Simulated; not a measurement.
# The substitutional impurity Lu_Al in Al2O3 (R-3c) at charge −1, part 2 of 2

Aim: the structure, spin and electronic states of Lu_Al in Al2O3 (R-3c) with charge −1. The model is a cell of 80 host atoms with 1 Al taken out and 1 Lu put in.

Plane-wave PAW DFT, PBEsol; relaxation and single points of a defect supercell at fixed charge in a uniform background.

So far: Set-up; Relaxation, PBEsol.

## 3. Single point on the relaxed structure

Level of this step: plane-wave PAW DFT, PBEsol; single point of a charged defect supercell on the structure relaxed with PBEsol; PAW set soft_1.

The relaxed structure is kept and the sampling changed to a 2×2×2 shifted mesh. This run also reports how far each state near the gap is spread, and the spin density at the nuclei.

The sampling is now a 2×2×2 shifted mesh.

qm1_M1.point/input.yaml reads:

```yaml
crystal:
  checkpoint: "../qm1_M1.relax.run"
  host: checkpoint
total_charge: -1
basis:
  ecutwfc: 420
  xc_grid: 2
hamiltonian:
  xc: pbesol
  pseudopotentials: { kind: paw, paw: { folder: soft_1 }, xc_functional: pbe }
kpoints:
  mp_grid: { grid: [2, 2, 2], shift: [0.5, 0.5, 0.5] }
magnetization:
  spin_polarized: true
  initial_magnetization: 1
  spin_locking: { lock_magnetization: hard }
scf:
  occupations: { method: fermi_dirac, width: 0.01 }
  max_iter: 60
output:
  forces: true
  eigenvalues: true
  charged_corrections:
    epsilon: [3.29, 3.29, 3.26]
    static_epsilon: [9.66, 9.66, 11.75]
    defect_position: [0.426023, 0.426023, 0.426023]
  eigenstates: { localisation: true }
  populations: true
  efg: {}
  band_densities: [{ bands: [v1, v1] }, { bands: [c1, c1] }]
  write_density: true
  write_potential: true
  volumetric_format: npy
checkpoint:
  read: "../qm1_M1.relax.run"
  write: "../qm1_M1.point.run"
  compress: false
  write_wavefunctions: false
  write_every: 100000
```

Run with:

```
dft run input.yaml --threads 4 --pin off --max-ram 7536MiB --backend cpu --events-out ev --progress --plain --runs-dir out
```

Numbers of over 12 decimals in the logs are rounded to 6 here.

What it wrote:

```text
[...]
crystal.checkpoint: the structure is that of <dir>, a `relax` run, at its step 6: its result, under pbesol at a charge of -1 e; 80 atoms read, 0 with a starting moment; crystal.structure_sha256 for this input is
Lu: projections on atomic orbitals take those of the free atom [Kr 4d10] 4f14 5s2 5p6 5d1 6s2, of charge +0.00 (hamiltonian.pseudopotentials.projection_atoms); the dataset's partial waves leave at most 4.6e-5 of an orbital's norm unspanned inside its sphere
Lu: output.efg is read without spin–orbit coupling, which moves field gradients at and beside such atoms by some per cent and up to a factor of two; PAW files take it under magnetization.noncollinear and magnetization.spin_orbit
[...]
Crystal: 80 atoms, lattice volume = 684.717 Å³
Basis set: ecut = 420 eV, 13355 PW (Γ), exchange–correlation on 144×144×144 points (8 copies of the dense FFT grid, shifted against one another)
Bands: 284, of which v1, the nominal top of the filled ones, is band 204 counted from 1 (203 counted from 0)
Symmetry: 1 space group operations
[...]
k-points: 4 of 8 (time reversal used)
[...]
Starting moments: Σ|m| = 1 μB on 80 of 80 sites; this step starts from the density that it was given
[...]
SCF iter   9: F=-57903.222559 eV  HF=-57903.222559 eV  |F-HF|=1.26e-9  |Δ(HF+E_count)|=   1.54e-9  Δρ=6.33e-7 (↑6.33e-7 ↓5.35e-7)  dr2=6.64e-9  dr2_m=1.12e-10  M=1.000 μB ∫|m|=1.017 μB  ethr=2.46e-11  ⟨swp⟩=15.8  Hψ=17826  notcnv=0
SCF 1 converged in 9 iterations: F = -57903.222559 eV  dr2 = 6.64e-9
[...]
SCF converged after 9 iterations
Stability checked in part: among states of this total moment the steps that led to this state did not find it unstable. No probe was made; neither looks for a lower state of another moment (fixed_total_moment; see scf.lower_state_search)
Magnetization: 1.0000 μB (204.0000 up, 203.0000 down)
Absolute magnetization: 1.0172 μB (∫|ρ↑−ρ↓|, with the PAW one-centre terms)
[...]
Per-site moments (μB) at R_I (Å): [(0.00232583, 0.770785), (0.033172, 0.838901), (0.00232846, 0.767407), [... 77 left out ...]
Free energy (F): -57903.222559 eV
[...]
Internal energy: -57903.222559 eV  (E = F + TS)
E sigma→0 (E₀):  -57903.222559 eV
Fermi energy:    14.685279 (↑ 15.241432, ↓ 11.329659) eV
[...]
--- Forces (eV/Å), atoms counted from 1 ---
  atom   1  Al     0.00037642     0.00007199     0.22349843
  atom   2  Lu     0.00010371     0.00046770     0.26028436
  [... 15 atoms left out ...]
  atom  18  O      0.08906669    -0.18015388    -0.10734157
  [... 1 atom left out ...]
  atom  20  O     -0.18477411    -0.21612453    -0.12336328
  [... 4 atoms left out ...]
  atom  25  O     -0.20075224     0.01420436    -0.10606209
  atom  26  O     -0.09368666     0.26735888    -0.12442713
  [... 6 atoms left out ...]
  atom  33  Al     0.11761791     0.06437927     0.05835958
  [... 13 atoms left out ...]
  atom  47  O      0.11172646     0.16730129    -0.10589950
  [... 1 atom left out ...]
  atom  49  O      0.27971520    -0.05211131    -0.12271272
  [... 13 atoms left out ...]
  atom  63  Al    -0.00200319    -0.13393584     0.05782656
  [... 17 atoms left out ...]
  max |Σ_I F_I| component: 1.11e-5 eV/Å
--- PAW observables at the nuclei: V_zz in 10²¹ V/m², potentials from the cell's mean, atoms counted from 1 ---
  atom   1  Al V_zz =    +0.521835   η = 0.0021   by run symmetry: allowed
            electrostatic potential = -1232.025470 V   contact ρ = 10081.913864 e/Å³   contact ρ_s (e/Å³): all electrons +0.256668, valence +0.262426
  atom   2  Lu V_zz =   +20.168575   η = 0.0011   by run symmetry: allowed
[...]
atom  18  O  V_zz =    -4.505020   η = 0.7094   by run symmetry: allowed
[...]
atom  20  O  V_zz =    -4.992364   η = 0.7178   by run symmetry: allowed
[...]
atom  25  O  V_zz =    -4.505458   η = 0.7099   by run symmetry: allowed
[...]
atom  26  O  V_zz =    -4.992444   η = 0.7172   by run symmetry: allowed
[...]
atom  33  Al V_zz =    +0.625268   η = 0.9235   by run symmetry: allowed
[...]
atom  47  O  V_zz =    -4.505909   η = 0.7093   by run symmetry: allowed
[...]
atom  49  O  V_zz =    -4.991753   η = 0.7176   by run symmetry: allowed
[...]
atom  63  Al V_zz =    +0.624720   η = 0.9246   by run symmetry: allowed
[...]
F Makov-Payne    = n/a  (the rows are of the electrons' constant alone; dft place-levels tells what screens the charge)
[...]
--- Band table (eV; the first three rows and the last of 8) ---
[...]
[... further k-points left out ...]
--- Löwdin populations: 80 sites ---
  site symbol       q [e]    m [muB]
     0     Al      1.7606     0.0073
     1     Lu     24.1627     0.1709
  [... 15 atoms left out ...]
    17      O      6.7473     0.0112
  [... 1 atom left out ...]
    19      O      6.7179     0.0056
  [... 4 atoms left out ...]
    24      O      6.7473     0.0112
    25      O      6.7179     0.0056
  [... 6 atoms left out ...]
    32     Al      1.7626     0.0157
  [... 13 atoms left out ...]
    46      O      6.7473     0.0112
  [... 1 atom left out ...]
    48      O      6.7179     0.0056
  [... 13 atoms left out ...]
    62     Al      1.7626     0.0157
  [... 17 atoms left out ...]
  spilling = 0.007512 (of n_electrons = 407.000000)
--- Band densities, each state counted as filled ---
  window                                       electrons  max residual (eV)  cut levels
  bands: [v1, v1]                    1.000000 + 1.000000             2.7e-4           0
  bands: [c1, c1]                    1.000000 + 1.000000             4.1e-4           0
```

Wall time 2.4 min (4 threads of Arm Neoverse V2, shared host); peak memory 4.2 GiB; 9.1 min of CPU time.

In the SCF lines HF is the Harris–Foulkes energy and dr2 the Hartree energy of the density residual, in eV; the loop may stop once dr2 is under the threshold and the program's other checks hold. Hψ counts applications of the Hamiltonian.

Under PBEsol at a 2×2×2 shifted mesh the largest force component on this structure is 0.38 eV/Å, so it isn't at rest in these settings.

States next to the filling edge at the first k-point, on the run's own zero (eigenstates.tsv). The participation number counts the atoms that a state is spread over, of 80; bands count from 0.

| spin | band | energy (eV) | occupation | participation | largest share on | share |
| --- | --- | --- | --- | --- | --- | --- |
| down | 197 | 7.784 | 1.00 | 19.8 | Lu2 | 0.19 |
| down | 198 | 7.824 | 1.00 | 6.0 | Lu2 | 0.39 |
| down | 199 | 7.879 | 1.00 | 16.1 | Lu2 | 0.22 |
| down | 200 | 8.264 | 1.00 | 4.3 | Lu2 | 0.46 |
| down | 201 | 8.303 | 1.00 | 7.4 | Lu2 | 0.33 |
| down | 202 | 8.343 | 1.00 | 8.3 | Lu2 | 0.30 |
| down | 203 | 14.307 | 0.00 | 78.8 | O38 | 0.02 |
| down | 204 | 15.714 | 0.00 | 4.4 | Lu2 | 0.46 |
| down | 205 | 15.723 | 0.00 | 4.4 | Lu2 | 0.46 |
| down | 206 | 15.762 | 0.00 | 39.4 | Lu2 | 0.11 |
| down | 207 | 15.885 | 0.00 | 9.6 | Lu2 | 0.31 |
| up | 198 | 7.809 | 1.00 | 6.2 | Lu2 | 0.39 |
| up | 199 | 7.866 | 1.00 | 16.5 | Lu2 | 0.22 |
| up | 200 | 8.250 | 1.00 | 4.3 | Lu2 | 0.46 |
| up | 201 | 8.293 | 1.00 | 7.2 | Lu2 | 0.33 |
| up | 202 | 8.333 | 1.00 | 8.2 | Lu2 | 0.30 |
| up | 203 | 14.242 | 1.00 | 77.0 | Lu2 | 0.02 |
| up | 204 | 15.418 | 0.00 | 5.9 | Lu2 | 0.39 |
| up | 205 | 15.644 | 0.00 | 4.4 | Lu2 | 0.46 |
| up | 206 | 15.651 | 0.00 | 4.4 | Lu2 | 0.46 |
| up | 207 | 15.776 | 0.00 | 74.1 | Lu2 | 0.04 |
| up | 208 | 16.771 | 0.00 | 67.9 | Al12 | 0.02 |

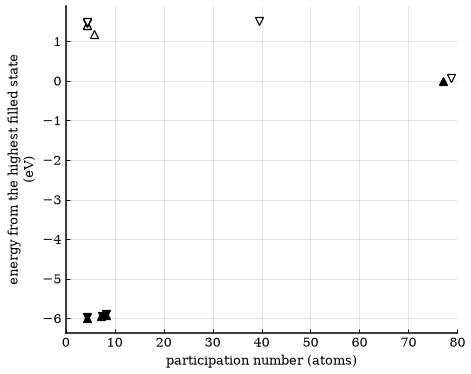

States next to the filling edge at the first k-point: energy against spread. Filled marks are occupied, open marks empty; triangles up and down are the spins.

Valence electrons by atom (Löwdin), nearest atoms first, with the excess over far atoms of the same element, which can also hold differences between inequivalent host sites (the log counts sites from 0):

| atom | distance from the centre (Å) | electrons | excess |
| --- | --- | --- | --- |
| Lu2 | 0.24 | 24.163 | - |
| O25 | 2.06 | 6.747 | -0.033 |
| O47 | 2.07 | 6.747 | -0.033 |
| O18 | 2.07 | 6.747 | -0.033 |
| O26 | 2.12 | 6.718 | -0.063 |
| O20 | 2.12 | 6.718 | -0.063 |
| O49 | 2.13 | 6.718 | -0.063 |
| Al1 | 2.63 | 1.761 | 0.000 |

The atoms' spheres hold 0.41 of the 1 μB, none over 0.04 μB.

Isotropic hyperfine couplings from the contact spin densities (Fermi contact term with core polarisation, no dipolar part), the largest:

| atom | isotope | distance from the centre (Å) | contact spin density (e/Å³) | A (MHz) |
| --- | --- | --- | --- | --- |
| Lu2 | 175Lu | 0.24 | 6.29 | 475.8 |
| O38 | 17O | 3.38 | 1.17 | -105.5 |
| O57 | 17O | 3.39 | 1.17 | -105.5 |
| O65 | 17O | 3.39 | 1.17 | -105.5 |
| Al73 | 27Al | 3.83 | 0.594 | 102.6 |
| Al22 | 27Al | 5.13 | 0.511 | 88.2 |
| Al12 | 27Al | 5.12 | 0.511 | 88.2 |
| Al42 | 27Al | 5.12 | 0.511 | 88.2 |
| Al53 | 27Al | 2.87 | 0.439 | 75.9 |
| Al33 | 27Al | 2.86 | 0.439 | 75.9 |

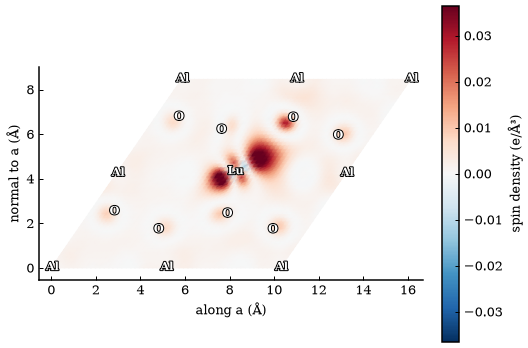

Spin density in the ac plane at fractional y = 0.426, through the centre, with atoms of Lu and O and Al within 0.45 Å of it.

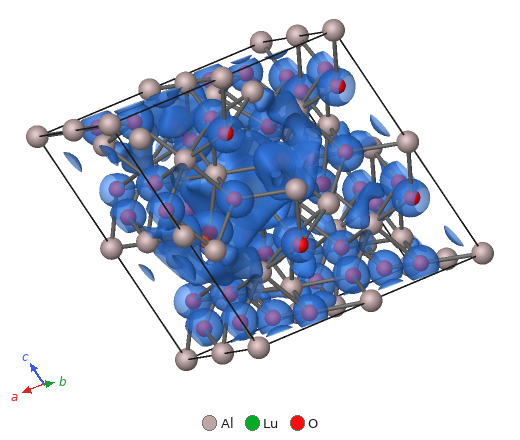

Surfaces of spin density = ±0.0024 e/Å³, which hold about 50 % of the integral of its size. The two colours are the two signs. Bonds to atoms that aren't drawn are left out.

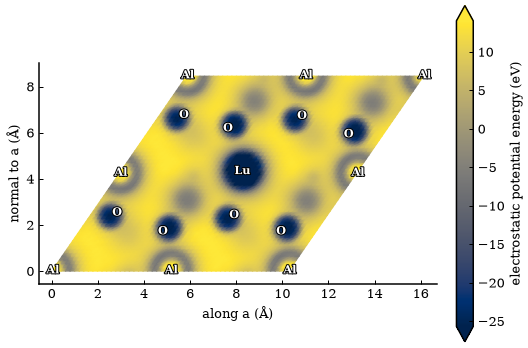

Electrostatic potential energy in the ac plane at fractional y = 0.426, through the centre, with atoms of Lu and O and Al within 0.45 Å of it. With pseudopotentials it is smooth inside the atoms' cores, unlike the true potential.

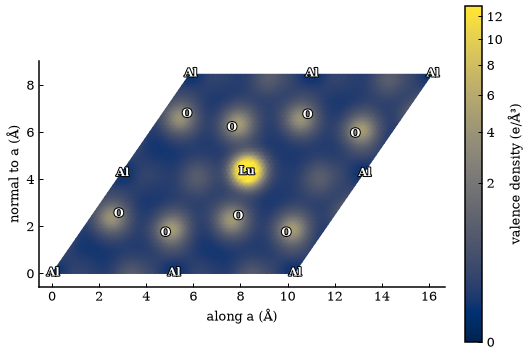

Valence density in the ac plane at fractional y = 0.426, through the centre, with atoms of Lu and O and Al within 0.45 Å of it. It is the smooth field of the valence electrons, not physical close to the nuclei. The colour scale is stretched toward low values.

From the caveats of place-levels on the PBEsol run of this state at a 2×2×2 shifted mesh, each cut to its opening words:

- charge −1 (1 μB): it parts from the run at its places by a charge that spreads by about 2.1 Å along one vector (1.4 Å or more is wide), by its potential at epsilon [3.29, 3.29, [...]
- charge −1 (1 μB): a band-filling correction moves a carrier to the host's band edge, which changes its energy by -1.079 eV
- charge −1 (1 μB): its alignment with the host at atomic sites is doubtful: the mean over the far sites moves by -0.0676 eV from their farther parts to their nearer, more than [...]
- charge −1 (1 μB): the host's ions (past the first shell or, of a walk that freed a part, those that it held) aren't shown at rest: they stand up to 0.071 Å off their sites, 0.88 [...]
- charge −1 (1 μB): its displacements don't fall off away from the defect: farther atoms stand 0.015 Å off the host's places
- charge −1 (1 μB): its moments are held at its close (magnetization.spin_locking), by a field of 0.378 eV a Bohr magneton, and its energy and levels are of the state that this [...]

## 4. Summary of results

```
charge                                                                 : −1
total moment                                                           : 1.00 μB, locked in the input
energy gained in the first finished relaxation of this state as set up : 4.62 eV, from the randomly displaced start
largest displacement from the ideal sites                              : 0.28 Å
neighbours of Lu2                                                      : O 2.03, O 2.03, O 2.03, O 2.24, O 2.24, O 2.24 Å
move of Lu2 off its site                                               : 0.25 Å
states at the filling edge                                             : highest filled above lowest empty
```

What this shows: At charge −1 the cell relaxes by 4.62 eV from its start (a figure that depends in part on that start) in its first finished relaxation; after the last one (PBEsol) atoms stand up to 0.28 Å from the ideal sites. place-levels (PBEsol) holds charge −1 at 1 μB, and puts (0/−1) at 6.04 eV (with band filling) above the valence top, with a gap of 6.04 eV. The energy fell by 4.620 eV from the randomly displaced start; against the sites as typed, O26 ends farthest off, by 0.28 Å, once the mean shift is taken out. Against a neutral run at the same places, place-levels reads the difference in charge as wide (2.13 Å where it is widest against the cell, wide from 1.36 Å); the carrier so read can be that of either run. Under PBEsol at a 2×2×2 shifted mesh, the highest filled level lies above the lowest empty one, over k-points or spin channels, under a smearing of 0.01 eV. Under PBEsol at a 2×2×2 shifted mesh, the place-levels run that reads this state adds a band-filling term of -1.08 eV, which it does where it finds carriers beyond a band edge of the host. Under PBEsol the spin or a carrier reads as spread out; as far as it is, those hyperfine couplings shrink as the cell grows and aren't those of a centre alone. Limits: PBEsol makes the gap too small and tends to spread out bound carriers; spin–orbit coupling, which can matter with heavy atoms, is left out; force components of up to 0.38 eV/Å remain in a run at the final settings.

[Logs are printed without paths, hosts, clocks, repeated set-up lines and the standing remarks that a program may print on its own settings, such as how far it seeks lower states.]

[Hosts, paths, dates, database ids (printed as entryN), source tags and the programs' standing remarks are cut or masked in the printed files.]

[A defect's name tells the site on which it was built; relaxed atoms can leave that site.]

[For some hosts the program warned that the k-mesh of the response run may be too coarse for force constants and the static dielectric constant; such warnings are not shown here.]
